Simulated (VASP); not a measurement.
# Neighbours in Pd, shell by shell

Palladium (Pd) (space group Fm3̄m, No. 225), with a = 3.912 Å. Cell and atoms were relaxed with r²SCAN in VASP.

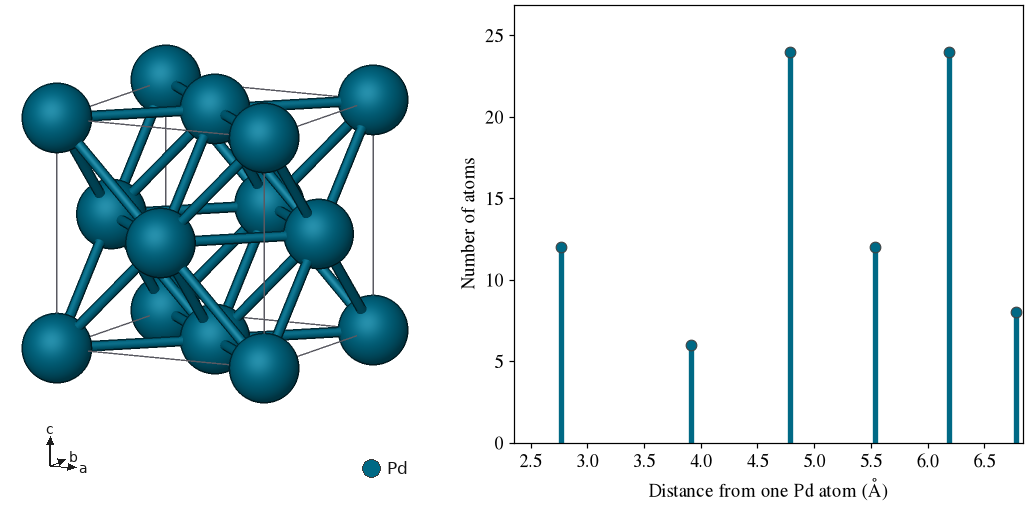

Counting outward from one Pd, the atoms come in shells: 12 Pd at 2.77 Å, 6 Pd at 3.91 Å, 24 Pd at 4.79 Å and 12 Pd at 5.53 Å. Twelve nearest neighbours, six at √2 and 24 at √3 times their distance mark a face-centred cubic lattice. These are the distances at which a pair distribution function of the crystal peaks.

| distance (Å) | element | atoms |
| --- | --- | --- |
| 2.766 | Pd | 12 |
| 3.912 | Pd | 6 |
| 4.792 | Pd | 24 |
| 5.533 | Pd | 12 |
| 6.186 | Pd | 24 |
| 6.776 | Pd | 8 |

Run time: 37 s on 4 MPI ranks of Intel Xeon 6975P-C (Granite Rapids), shared host (VASP, cell relaxation, r2SCAN, Pd, 1 atom, k-mesh 20×20×20, cutoff 450 eV).
